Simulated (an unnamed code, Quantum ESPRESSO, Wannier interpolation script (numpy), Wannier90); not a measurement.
# NbRe: Hall conductivities by two programs, part 2 of 2

Aim: run one cell of NbRe through two programs and see how far the Hall conductivities agree.

unnamed code, and Quantum ESPRESSO with Wannier90; PBE, plane waves, spinors with spin–orbit coupling; Wannier interpolation.

So far. Step 4 (Sums over the zone): On the meshes from coarse to fine the spin Hall component z:xy at 300 K reads -239, -231 and -223 (hbar/e) S/cm. The last step changes it by about 3 %, in the same direction as the step before and not much less, so it is still drifting. Step 5 (Self-consistent run, Quantum ESPRESSO): The run, held to time reversal, converged; its Fermi energy lies at 21.28 eV on this program's zero.

## 9. Sums over the zone

Level of this step: Wannier interpolation of PBE plane-wave DFT on spinors with spin-orbit coupling, PseudoDojo norm-conserving fully relativistic potentials; rigid bands, intrinsic parts (Wannier interpolation script (numpy)).

The same sums are made on Wannier90's model.

A script takes Wannier90's subspace and gauge as they are, with no iterations of its own, and reads the exact spin matrices. Pairs of states closer than 0.02 eV are damped in the spin and orbital sums (the key broadening serves the optics alone). Meshes are rounded to multiples of the Wannier mesh, and the results are averaged over the point group, which imposes its zeros and equalities. The key l_leaves_out drops the listed p shells from the orbital operator. 

Contents of berry.in:

```
seed = w
model = wannier90
reduce_mesh = true
fermi_energy = 21.27891
temperature = 300
threads = 2
electrons = 12
meshes = 20 20 12  40 40 24  60 60 36
outer_window = 12.55 61.81
frozen_window = 12.55 24.28
l_leaves_out = 2 5  # p shells of the metals
broadening = 0.05
```

Launch:

```console
python berry.py berry.in
```

What it wrote:

```text
Wannier interpolation of Berry-phase quantities

 bands 74, functions 36, k-points 75 (5 5 3), neighbours 8
 states in the outer window: 68 to 72; frozen: 16 to 20
 subspace: Omega_I = 33.1315 A^2 [...]; least singular value of the projections 3.99e-02; [...]; share on the trial orbitals 0.9682
 total spread 56.1692 A^2
   n      centre (A)                     spread (A^2)
   1    0.0000    0.0000    0.0000     2.3008
   2    0.0000    0.0000    0.0000     2.3008
   3    0.0000    0.0000    0.0000     2.3217
   4    0.0000    0.0000    0.0000     2.3217
   5    0.0000    0.0000    0.0000     2.3089
   6    0.0000    0.0000    0.0000     2.3089
[...]
sums are averaged over 16 operations of the point group (8 with time reversal)
 Fermi level of the model for 12 electrons at 300 K: 21.3431 eV (+64 meV from the typed one)
 model ready after 7 s

 anomalous Hall conductivity at the Fermi level (S/cm)
   mesh            T = 0: yz          zx          xy    |  T: yz          zx          xy       seconds   points summed
   20   20   12          0.0         0.0         0.0  |         0.0         0.0         0.0       5.8      4800
   40   40   24          0.0         0.0         0.0  |         0.0         0.0         0.0       9.4      7875
   60   60   36          0.0         0.0         0.0  |         0.0         0.0         0.0      26.7     22575
 mesh 20 20 12: spin Hall z:xy x:yz y:zx    -233.0    -403.0    -275.5; orbital    4368.4    3693.7    5191.2; Nernst   0.000   0.000   0.000
 mesh 40 40 24: spin Hall z:xy x:yz y:zx    -223.7    -392.4    -285.9; orbital    4369.3    3692.7    5236.2; Nernst   0.000   0.000   0.000
 mesh 60 60 36: spin Hall z:xy x:yz y:zx    -217.5    -389.7    -286.6; orbital    4359.9    3691.8    5240.3; Nernst   0.000   0.000   0.000
 largest part removed by the averaging on the shifted mesh 20 20 12 (noise of model and mesh): ahc 0, shc 14, ohc 46

 at the Fermi level, T = 300 K: states below 12.001, density of states 1.131 /eV a cell
[...]
plasma energies xx yy zz (eV):    6.715    7.106    7.021
[...]
spin Hall conductivity ((hbar/e) S/cm); rows current, columns field
   x         0.0        0.0        0.0
             0.0        0.0     -389.7
             0.0      356.0        0.0
   y         0.0        0.0      365.3
             0.0        0.0        0.0
          -286.6        0.0        0.0
   z         0.0     -217.5        0.0
           275.7        0.0        0.0
             0.0        0.0        0.0
 orbital (atom-centred) Hall conductivity ((hbar/e) S/cm); rows current, columns field
   x         0.0        0.0        0.0
             0.0        0.0     3691.8
             0.0    -5054.5        0.0
   y         0.0        0.0    -4663.9
             0.0        0.0        0.0
          5240.3        0.0        0.0
   z         0.0     4359.9        0.0
         -4611.6        0.0        0.0
             0.0        0.0        0.0
[...]
done after 49 s
```

Elapsed: 49 s, on 2 threads of Arm Neoverse V2, shared host; peak memory 0.4 GiB.

Counting electrons on the dense mesh moves the Fermi energy by +64 meV from the typed one; the mesh and smearing of the self-consistent run and the miss of the model all enter. All sums of the script use the moved value.

The model follows the run's bands within 1.5 eV of the Fermi energy to 31 meV r.m.s. and 146 meV at worst, inside the 50 and 400 meV that were set as limits.

On the meshes from coarse to fine the spin Hall component z:xy at 300 K reads -233, -224 and -218 (hbar/e) S/cm. The last step changes it by about 3 %, in the same direction as the step before and not much less, so it is still drifting.

## 10. Side by side

Potentials: norm-conserving in the unnamed code, norm-conserving in Quantum ESPRESSO (the same PseudoDojo files). Cutoffs 890 and 952.4 eV, self-consistent meshes 8×8×5 and 8×8×5, smearing 0.05 and 0.05 eV.

```csv
quantity,unnamed code,Quantum ESPRESSO
spin Hall conductivity ((hbar/e) S/cm),-223,-218
"miss along the path near the Fermi energy, r.m.s. (eV)",0.03274,0.0314
```

The runs together, line y:zx. Spin Hall conductivity, y:zx against shift of the Fermi energy, zero at the neutral filling; values in (hbar/e) S/cm:

```csv
shift of the Fermi energy (eV),unnamed code,Quantum ESPRESSO
-1.4,-484,-525
-1.2,-520,-535
-1.0,-747,-741
-0.8,-778,-805
-0.6,-442,-355
-0.4,-276,-224
-0.2,-313,-291
0.0,-303,-287
0.2,-321,-313
0.4,-358,-322
0.6,-203,-171
0.8,-85.2,-63.1
1.0,53.3,91.1
1.2,420,476
1.4,520,488
```

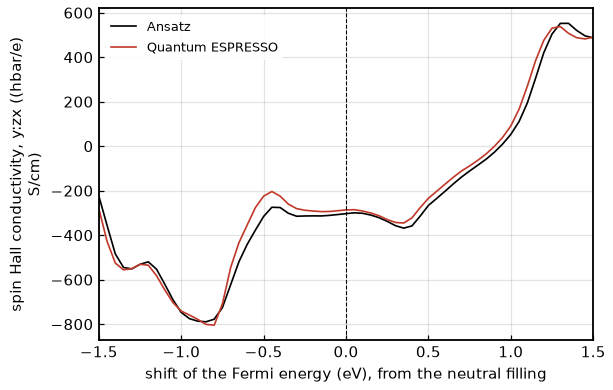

Spin Hall conductivity, y:zx, plotted against shift of the Fermi energy.

## 11. Size in conductance quanta

The volume an atom is 16.33 Å³, and its cube root, d = 2.54 Å, serves as a length scale. One conductance quantum over that length gives (e²/h)/d = 3.874×10⁻⁵ S / 2.54×10⁻⁸ cm = 1525 S/cm. The computed -218 (ħ/e) × S/cm is -0.14 of that. For a sample with a resistivity of 50 μΩ cm (σ = 2×10⁴ S/cm, a value assumed for the example) the spin Hall angle, θ = (2e/ħ) σ_s/σ, would be 2 × -218/20000 = -2.2 %; authors who leave out the factor 2 quote half of that.

## 12. Summary of results

* spin Hall conductivity, the unnamed code: -223 (hbar/e) S/cm
* spin Hall conductivity, Quantum ESPRESSO: -218 (hbar/e) S/cm

**Reading.** The spin Hall conductivities, -223 and -218, differ by 2.2 % of the larger, which lies inside the last mesh step of the sums (7.7), so no difference between the programs is shown. Along the transition series the intrinsic spin Hall conductivity tends to be negative up to about seven s and d electrons an atom and positive beyond, following the sign of L·S. This crystal has 6, and its sign follows the trend. Over the scan the two curves (y:zx) lie furthest apart at a shift of -0.55 eV (-377 against -276), which is 13 % of the larger curve's peak. Both models are summed by one script on like meshes, so this tests the states and the Wannier functions, not the sum. The spin operators differ too: projected for the unnamed code, exact for Quantum ESPRESSO. postw90, at 0 K, on coarse meshes and at the typed Fermi energy (-64 meV from the one used above), gives a spin Hall component z:xy of -269 on 15×15×9; sums at 0 K on such meshes scatter, so these are rough checks. The orbital Hall values in the logs, 4162 and 4360, use the same shells but different trial orbitals. Only the intrinsic part is computed; wherever there are carriers, scattering adds side-jump and skew parts of either sign. The cell comes from a database of computed structures and need not be a phase that has been made.

[Logs and program files are shortened in this print: banners, set-up blocks, solver, clock and traceback lines can be left out without a mark of their own.]

[Logs are printed without paths, hosts, clocks, repeated set-up lines and the standing remarks that a program may print on its own settings, such as how far it seeks lower states.]

[Hosts, paths, dates, database ids (printed as entryN), source tags and the programs' standing remarks are cut or masked in the printed files.]

[Where a cell is said to come from a database of computed structures, the database is the Materials Project.]

[Lattice constants of own cells that a recipe calls measured were typed without a cited source.]

[This study's Quantum ESPRESSO runs used version 7.5.]
